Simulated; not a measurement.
# H_F in KF (Fm-3m): charge-transition levels and formation energies

Aim: at which Fermi levels does H_F in KF (Fm-3m) change its charge? The model is a cell of 54 host atoms with 1 F taken out and 1 H put in.

Program: an electronic-structure code. Level of theory: place-levels on PBEsol runs: charge-transition levels and formation energies with image-charge correction and potential alignment at the atomic sites; PAW set soft_1. Results are calculated unless marked as measured.

**1. Set-up**

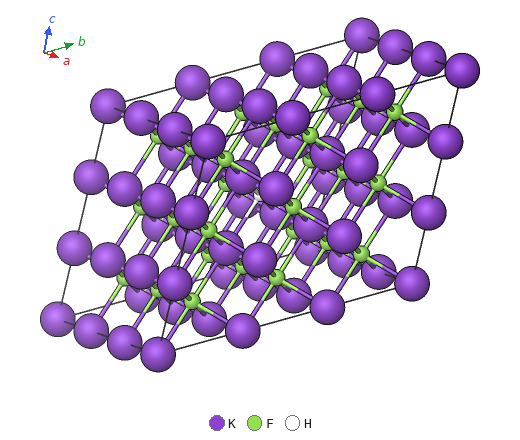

The cell as given, slightly off an axis (potassium purple, fluorine green, hydrogen white). Bonds to atoms that aren't drawn are left out. Some periodic images of atoms are drawn too.

The cell holds 54 atoms: 27 K, 26 F and 1 H. Its edges and angles: a = 11.262 Å, b = 11.262 Å, c = 11.262 Å, α = 60.0°, β = 60.0°, γ = 60.0°. It derives from KF (space group Fm-3m). Nearest the centre at fractional (0.500, 0.500, 0.500): H28 at 0.00 Å, K29 at 2.65 Å, K35 at 2.65 Å, K51 at 2.65 Å, K47 at 2.65 Å, K45 at 2.65 Å, K33 at 2.65 Å, F12 at 3.75 Å.

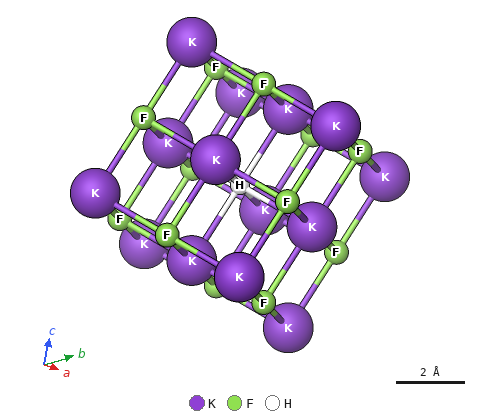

The atoms within 5 Å of the centre.

Coordinates:

```xyz
54
Lattice="0.0000 7.9632 7.9632 7.9632 0.0000 7.9632 7.9632 7.9632 0.0000" Properties=species:S:1:pos:R:3 pbc="T T T"
K     0.0000    0.0000    0.0000
F     2.6544    2.6544    2.6544
K     2.6544    2.6544    0.0000
F     5.3088    5.3088    2.6544
K     5.3088    5.3088    0.0000
F     7.9632    7.9632    2.6544
K     2.6544    0.0000    2.6544
F     5.3088    2.6544    5.3088
K     5.3088    2.6544    2.6544
F     7.9632    5.3088    5.3088
K     7.9632    5.3088    2.6544
F    10.6177    7.9632    5.3088
K     5.3088    0.0000    5.3088
F     7.9632    2.6544    7.9632
K     7.9632    2.6544    5.3088
F    10.6177    5.3088    7.9632
K    10.6177    5.3088    5.3088
F    13.2721    7.9632    7.9632
K     0.0000    2.6544    2.6544
F     2.6544    5.3088    5.3088
K     2.6544    5.3088    2.6544
F     5.3088    7.9632    5.3088
K     5.3088    7.9632    2.6544
F     7.9632   10.6177    5.3088
K     2.6544    2.6544    5.3088
F     5.3088    5.3088    7.9632
K     5.3088    5.3088    5.3088
H     7.9632    7.9632    7.9632
K     7.9632    7.9632    5.3088
F    10.6177   10.6177    7.9632
K     5.3088    2.6544    7.9632
F     7.9632    5.3088   10.6177
K     7.9632    5.3088    7.9632
F    10.6177    7.9632   10.6177
K    10.6177    7.9632    7.9632
F    13.2721   10.6177   10.6177
K     0.0000    5.3088    5.3088
F     2.6544    7.9632    7.9632
K     2.6544    7.9632    5.3088
F     5.3088   10.6177    7.9632
K     5.3088   10.6177    5.3088
F     7.9632   13.2721    7.9632
K     2.6544    5.3088    7.9632
F     5.3088    7.9632   10.6177
K     5.3088    7.9632    7.9632
F     7.9632   10.6177   10.6177
K     7.9632   10.6177    7.9632
F    10.6177   13.2721   10.6177
K     5.3088    5.3088   10.6177
F     7.9632    7.9632   13.2721
K     7.9632    7.9632   10.6177
F    10.6177   10.6177   13.2721
K    10.6177   10.6177   10.6177
F    13.2721   13.2721   13.2721
```

Known beforehand: the electronic dielectric constant, 2.02, and the static one, 6.21, from a response run on this crystal (DFPT, PBEsol) at that run's own cell.

The cell's shortest repeat is 11.3 Å.

**2. What was run first**

Levels follow from differences of total energies between charge states, each relaxed by itself.

Each atom starts 0.05 Å or so off its site in a random direction: a symmetric start keeps its symmetry, and would miss off-centre moves and Jahn–Teller distortions. Forces are taken at one point at (¼, ¼, ¼). The cell holds 1 electron more than the neutral one, with a uniform background that keeps it neutral on the whole. The electron count is odd, so at least one spin is unpaired; this run locks the moment at 1 μB.

The sampling was tested on the host first: at the k-points planned (1x1x1 shifted 0.25 0.25 0.25) its energy lies 0.000 eV an atom from the dense-mesh value, under the bound of 0.02 eV set for this test; that bounds the host's error, not the defect's.

One state's input; the others differ in charge, spin, start and seed, and in occupations where the table says so.

Contents of qm1_M1.relax/input.yaml:

```yaml
crystal:
  lattice:
    - [0.0, 2.6544134, 2.6544134]
    - [2.6544134, 0.0, 2.6544134]
    - [2.6544134, 2.6544134, 0.0]
  atoms:
    - { symbol: K, position: [0.0, 0.0, 0.0] }
    - { symbol: F, position: [0.5, 0.5, 0.5] }
  supercell: [3, 3, 3]
  defects: [{ substitution: { at: 27, symbol: H } }]
total_charge: -1
basis:
  ecutwfc: 420
  xc_grid: 2
hamiltonian:
  xc: pbesol
  pseudopotentials: { kind: paw, paw: { folder: soft_1 }, xc_functional: pbe }
kpoints:
  mp_grid: { grid: [1, 1, 1], shift: [0.25, 0.25, 0.25] }
magnetization:
  spin_polarized: true
  initial_magnetization: 1
  spin_locking: { lock_magnetization: hard }
scf:
  occupations: { method: fixed }
  max_iter: 100
output:
  forces: true
  charged_corrections: { epsilon: 2.02, static_epsilon: 6.21 }
relax:
  f_tol: 0.02
  max_steps: 80
  random_displacement: { amplitude: 0.05, seed: 1190 }
checkpoint:
  write: "../qm1_M1.relax.run"
  compress: false
  write_wavefunctions: true
  write_every: 100000
```

The run is started by

```bash
> dft run input.yaml --threads 4 --pin off --max-ram 7536MiB --backend cpu --events-out ev --progress --plain --runs-dir out
```

The relaxed structure is kept and the sampling changed to a 2×2×2 shifted mesh.

The run of this state that the levels use, under PBEsol:

Contents of qm1_M1.point/input.yaml:

```yaml
crystal:
  checkpoint: "../qm1_M1.relax.run"
  host: checkpoint
total_charge: -1
basis:
  ecutwfc: 420
  xc_grid: 2
hamiltonian:
  xc: pbesol
  pseudopotentials: { kind: paw, paw: { folder: soft_1 }, xc_functional: pbe }
kpoints:
  mp_grid: { grid: [2, 2, 2], shift: [0.5, 0.5, 0.5] }
magnetization:
  spin_polarized: true
  initial_magnetization: 1
  spin_locking: { lock_magnetization: hard }
scf:
  occupations: { method: fermi_dirac, width: 0.01 }
  max_iter: 100
output:
  forces: true
  eigenvalues: true
  charged_corrections:
    epsilon: 2.02
    static_epsilon: 6.21
    defect_position: [0.5, 0.5, 0.5]
  eigenstates: { localisation: true }
  populations: true
  efg: {}
  band_densities: [{ bands: [v1, v1] }, { bands: [c1, c1] }]
  write_density: true
  write_potential: true
  volumetric_format: npy
  elf: true
checkpoint:
  read: "../qm1_M1.relax.run"
  write: "../qm1_M1.point.run"
  compress: false
  write_wavefunctions: false
  write_every: 100000
```

Relaxations under PBEsol at one point at (¼, ¼, ¼); times on 4 threads of Intel Xeon Platinum 8259CL at 2.50GHz (Skylake/Cascade Lake), shared host:

| charge | moment (μB) | occupations | outcome | steps | largest displacement against the far atoms (Å) | time |
| --- | --- | --- | --- | --- | --- | --- |
| −1 | 1 | fixed | converged | 4 | 0.04 | 1.7 min |
| 0 | 0 | fixed | converged | 4 | 0.05 | 50 s |
| +1 | 1 | fixed | converged | 4 | 0.20 | 1.9 min |

Single points under PBEsol at a 2×2×2 shifted mesh; times on 4 threads of Intel Xeon Platinum 8259CL at 2.50GHz (Skylake/Cascade Lake), shared host:

| charge | moment (μB) | occupations | outcome | time |
| --- | --- | --- | --- | --- |
| −1 | 1 | fermi-dirac | converged | 3.1 min |
| 0 | 0 | fermi-dirac | converged | 67 s |
| +1 | 1 | fermi-dirac | converged | 2.5 min |

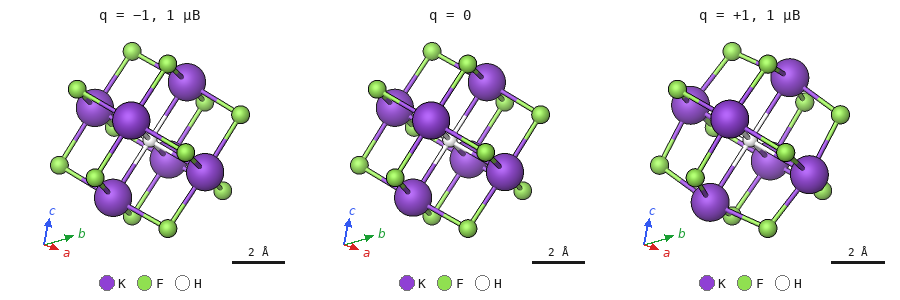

The structures near the centre after relaxation with PBEsol, by charge.

Distances (Å) from H28 to the nearest atoms after relaxation with PBEsol:

| charge | moment (μB) | 1. | 2. | 3. | 4. | 5. | 6. |
| --- | --- | --- | --- | --- | --- | --- | --- |
| −1 | 1 | K 2.69 | K 2.69 | K 2.69 | K 2.69 | K 2.69 | K 2.69 |
| 0 | 0 | K 2.69 | K 2.70 | K 2.70 | K 2.70 | K 2.70 | K 2.70 |
| +1 | 1 | K 2.85 | K 2.85 | K 2.86 | K 2.86 | K 2.86 | K 2.87 |

**3. Levels against the band edges, PBEsol**

A charged cell interacts with its images and the background, and its potential has another zero than the host's. place-levels removes the first by a point-charge model, screened by the static dielectric constant since the ions have relaxed around the charge, and the second by comparing potentials at atoms far from the defect.

The host is a run of the defect-free crystal in the same cutoffs, grids and k-points, so that basis and sampling errors cancel in part in the differences. Its band edges come from a run of the primitive cell that searches the zone for them. Chemical potentials are energies per atom of F (F2 molecule) and H (H2 molecule), run with the same functional and cutoff.

Contents of levels.point.yaml:

```yaml
host:
  run: host.point.run
  levels_from: { run: edges.point.run }
states: [qm1_M1.point.run, q0.point.run, qp1_M1.point.run]
geometry_from:
  qm1_M1.point.run: qm1_M1.relax.run
  q0.point.run: q0.relax.run
  qp1_M1.point.run: qp1_M1.relax.run
chemical_potentials:
  F:
    energy: -797.650638
    dataset: "<sha256 of the dataset>"
  H:
    energy: -15.609228
    dataset: "<sha256 of the dataset>"
epsilon: 2.02
static_epsilon: 6.21
vertical:
  - { from: qm1_M1.point.run, to: qm1_M1.point_neutral.run }
  - { from: qp1_M1.point.run, to: qp1_M1.point_neutral.run }
```

The run is started by

```bash
> dft place-levels levels.point.yaml -- --threads 4 --pin off --max-ram 7536MiB
```

Numbers of over 12 decimals in the logs are rounded to 6 here.

Log:

```text
[... repeated set-up lines and file paths are left out, and long positions are rounded to six places ...]
(+1/0) 1.301 eV above the valence edge, 4.844 eV under the conduction edge
(0/-1) 6.223 eV above the valence edge (+6.933 eV without the band-filling correction), in the conduction band
formation energy of charge +1: +3.712 eV with the Fermi level at the valence edge
formation energy of charge 0: +5.013 eV with the Fermi level at the valence edge
formation energy of charge -1: +11.236 eV with the Fermi level at the valence edge
vertical -1 to 0: no energy, since no alignment is typed
  the change from vertical[0].from (qm1_M1.point.run) to vertical[0].to (qm1_M1.point_neutral.run): by its potential at epsilon 2.02 it stands at 1.000 0.001 1.000, with an rms radius of about 6.0 Å (3.5 3.5 3.5 Å across the planes of the cell's vectors); [...]
vertical +1 to 0: no energy, since no alignment is typed
  the change from vertical[1].from (qp1_M1.point.run) to vertical[1].to (qp1_M1.point_neutral.run): by its potential at epsilon 2.02 it stands at 0.499 0.501 0.500, with an rms radius of about 1.1 Å (0.6 0.6 0.6 Å across the planes of the cell's vectors); [...]
  edges by pbesol of host.levels_from (edges.point.run), its mesh sampled to repeats of 33.79 Å (the valence edge +0.026 eV and the conduction edge -0.203 eV from those of the host's own run), gap 6.145 eV; the host is sampled to repeats of 22.52 Å
  the defect's cells are sampled to repeats of 22.52 Å, like sampling
  charge +1: -61831.7107 eV with its correction of +0.284 eV, at epsilon 6.21, aligned at sites: -0.0502 eV, mean over 21 atomic sites at or beyond 5.63 Å from the defect at [0.5000, 0.5000, 0.5000], with +0.000000 for the charge's moments and without [...]
  charge 0: +0.000 eV for its dipole among its images, +0.000 omitted
  charge -1: -61820.5110 eV with its correction of +0.299 eV, at epsilon 6.21, aligned at sites: +0.0347 eV, mean over 21 atomic sites at or beyond 5.63 Å from the defect at [0.5000, 0.5000, 0.5000], with -0.000000 for the charge's moments and without [...]
  of states[2] (qp1_M1.point.run): its alignment with the host at atomic sites is doubtful: the cell is too small to show whether the defect's potential has decayed: take a larger one; stability_check_not_made
  of states[1] (q0.point.run): its alignment with the host at atomic sites is doubtful: the cell is too small to show whether the defect's potential has decayed: take a larger one
  of states[0] (qm1_M1.point.run): it parts from the run at its places by a charge that spreads by about 3.5 Å along one vector (1.6 Å or more is wide), by its potential at epsilon 2.02, taken for that of held ions (one typed too small widens it), where the [...]
  of vertical[0].from (qm1_M1.point.run): its moments are held at its close (magnetization.spin_locking), by a field of 0.156 eV a Bohr magneton, and its energy and levels are of the state that this holds: a run that lets them go can end lower; [...]
  of vertical[1].from (qp1_M1.point.run): stability_check_not_made
```

Run time: 0.79 s. Hardware: 4 threads of Intel Xeon Platinum 8259CL at 2.50GHz (Skylake/Cascade Lake), shared host.

Levels between the charges placed, in eV above the valence top:

|  | gap (eV) | (+1/0) | (0/−1) |
| --- | --- | --- | --- |
| PBEsol | 6.15 | 1.30 | 6.22 |

Corrections by state:

| charge | moment (μB) | image terms and alignment (eV) | band filling (eV) | ε used | over the lowest of its charge, as the program ranks them, band filling apart (eV) |
| --- | --- | --- | --- | --- | --- |
| +1 | 1.0 | 0.284 | - | 6.21 | 0.000 |
| 0 | 0.0 | 0.000 | - | - | 0.000 |
| −1 | 1.0 | 0.299 | -0.710 | 6.21 | 0.000 |

The charged structures listed were also run neutral, and place-levels reads from each pair, by the potential or the spins, how wide the charge is by which they differ; that can be the carrier of either run.

| charge | rms radius (Å) | spread where it is widest against the cell (Å) | wide from (Å) | reading |
| --- | --- | --- | --- | --- |
| +1 | 1.1 | 0.62 | 1.59 | narrow |
| −1 | 6.0 | 3.47 | 1.59 | wide |

The neutral runs of these pairs need not share the spin of the lowest neutral state, and very wide values only mean spread over the cell.

From the program's caveats on the states, each cut to its opening words:

- charge +1 (1 μB), 0, −1 (1 μB): its alignment with the host at atomic sites is doubtful: the cell is too small to show whether the defect's potential has decayed: take a larger one
- charge +1 (1 μB): flagged: stability check not made
- charge −1 (1 μB): it parts from the run at its places by a charge that spreads by about 3.5 Å along one vector (1.6 Å or more is wide), by its potential at epsilon 2.02, taken [...]
- charge −1 (1 μB): a band-filling correction moves a carrier to the host's band edge, which changes its energy by -0.710 eV
- charge −1 (1 μB): its moments are held at its close (magnetization.spin_locking), by a field of 0.156 eV a Bohr magneton, and its energy and levels are of the state that this [...]

The host's formation energy from the elements is -2.715 eV per atom; it sets how far the chemical potentials can move.

Limit set by the element alone; other compounds of these elements are not counted. Chemical potentials from the elements' reference states: F 0.00 eV, K -5.43 eV, H 0.00 eV. Formation energy by charge state (F-rich; gap 6.15 eV):

| charge | at valence top (eV) | at conduction bottom (eV) | correction included (eV) |
| --- | --- | --- | --- |
| +1 | 3.71 | 9.86 | 0.28 |
| 0 | 5.01 | 5.01 | 0.00 |
| −1 | 11.24 | 5.09 | -0.41 |

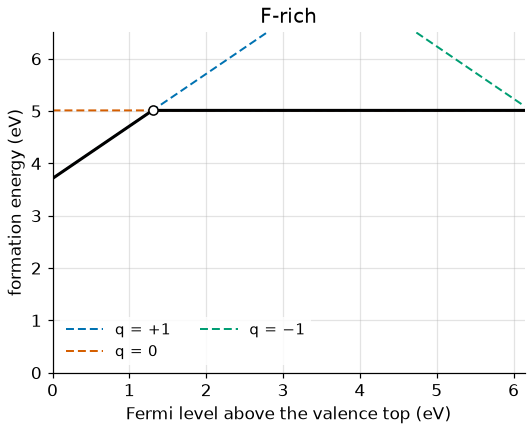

Formation energy against Fermi level; the thick line follows the lowest charge state and circles mark the transition levels.

Limit set by the element alone; other compounds of these elements are not counted. Chemical potentials from the elements' reference states: K 0.00 eV, F -5.43 eV, H 0.00 eV. Formation energies (K-rich), with the Fermi level at the valence top and at the conduction bottom (gap 6.15 eV):

| charge | at valence top (eV) | at conduction bottom (eV) | correction included (eV) |
| --- | --- | --- | --- |
| +1 | -1.72 | 4.43 | 0.28 |
| 0 | -0.42 | -0.42 | 0.00 |
| −1 | 5.81 | -0.34 | -0.41 |

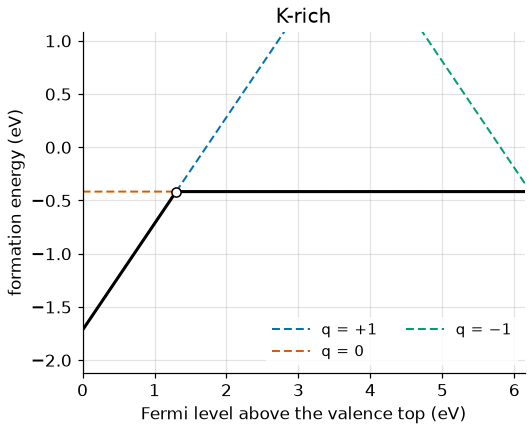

Formation energy against Fermi level; the thick line follows the lowest charge state and circles mark the transition levels.

**4. Effect of the sampling**

The relaxations' own energies give the levels at their sampling, for comparison.

Contents of levels.relax_mesh.yaml:

```yaml
host:
  run: host.relax.run
  levels_from: { run: edges.relax.run }
states: [qm1_M1.relax.run, q0.relax.run, qp1_M1.relax.run]
chemical_potentials:
  F:
    energy: -797.650638
    dataset: "<sha256 of the dataset>"
  H:
    energy: -15.609228
    dataset: "<sha256 of the dataset>"
```

The run is started by

```bash
> dft place-levels levels.relax_mesh.yaml -- --threads 4 --pin off --max-ram 7536MiB
```

Log:

```text
(+1/0) 1.293 eV above the valence edge, 4.852 eV under the conduction edge
[...]
formation energy of charge +1: +3.711 eV with the Fermi level at the valence edge
formation energy of charge 0: +5.004 eV with the Fermi level at the valence edge
formation energy of charge -1: +11.229 eV with the Fermi level at the valence edge
  edges by pbesol of host.levels_from (edges.relax.run), its mesh sampled to repeats of 33.79 Å (the valence edge +0.025 eV and the conduction edge -0.203 eV from those of the host's own run), gap 6.145 eV; the host is sampled to repeats of 11.26 Å
[... the lines on each state left out ...]
```

Wall time 0.28 s (4 threads).

Levels between neighbouring charges, in eV above the valence top:

|  | gap (eV) | (+1/0) | (0/−1) |
| --- | --- | --- | --- |
| one point at (¼, ¼, ¼) | 6.15 | 1.29 | 6.22 |
| a 2×2×2 shifted mesh | 6.15 | 1.30 | 6.22 |

Going from one point at (¼, ¼, ¼) to a 2×2×2 shifted mesh moves the levels that carry no band-filling term by up to 0.01 eV and formation energies against the elements by up to 0.01 eV; band-filling terms, which differ between samplings, are in these energies.

**5. What came out**

| Item | Value |
| --- | --- |
| gap of the host | 6.15 eV (PBEsol) |
| level (plus 1/0) | 1.30 eV above the valence top |
| level (0/minus 1) | 6.22 eV above the valence top, past the conduction bottom (6.93 eV above the valence top without the band-filling term) |
| lowest of the charges placed, just above the valence top (0.02 eV) | +1 |
| lowest of the charges placed, just below the conduction bottom (0.02 eV) | 0 |
| lowest formation energy at mid-gap of the charges run, F-rich | 5.01 eV |
| lowest formation energy at mid-gap of the charges run, K-rich | -0.42 eV |

**Reading.** Of the charges placed (−1, 0 and +1), the lowest changes at 1.30 eV (+1/0) above the valence top, in a gap of 6.15 eV. Charges above +1 were not placed, so these runs say nothing of levels that involve them. States placed: +1 at 1 μB; 0 at 0 μB; −1 at 1 μB. Other spin states or structures, where not listed, weren't placed. The program finds carriers beyond a band edge of the host and adds a band-filling term at charge −1 (-0.71 eV); steps to such a charge show no bound level, and a defect level inside a band would be read the same way. H is taken at its element; compounds, which aren't counted here, bound the chemical potentials and would shift these formation energies. The lowest formation energy (K-rich) is negative across the gap, so the defect would form by itself: these chemical potentials lie beyond what competing compounds allow, or the host is unstable against it. Going from one point at (¼, ¼, ¼) to a 2×2×2 shifted mesh moves the levels that carry no band-filling term by up to 0.01 eV and formation energies against the elements by up to 0.01 eV; band-filling terms, which differ between samplings, are in these energies. The program doubts the alignment of potentials for at least one state, a sign that the cell is small. Limits: PBEsol makes the gap too small and tends to spread out bound carriers; where a gas molecule sets a chemical potential or the host's formation energy, its binding is uncorrected.

[Logs are printed without paths, hosts, clocks, repeated set-up lines and the standing remarks that a program may print on its own settings, such as how far it seeks lower states.]

[Hosts, paths, dates, database ids (printed as entryN), source tags and the programs' standing remarks are cut or masked in the printed files.]

[Where a table of states has a column of steps, it counts the stored structures, which are thinned; the runs took as many ionic steps or more.]

[A defect's name tells the site on which it was built; relaxed atoms can leave that site.]

[For some hosts the program warned that the k-mesh of the response run may be too coarse for force constants and the static dielectric constant; such warnings are not shown here.]
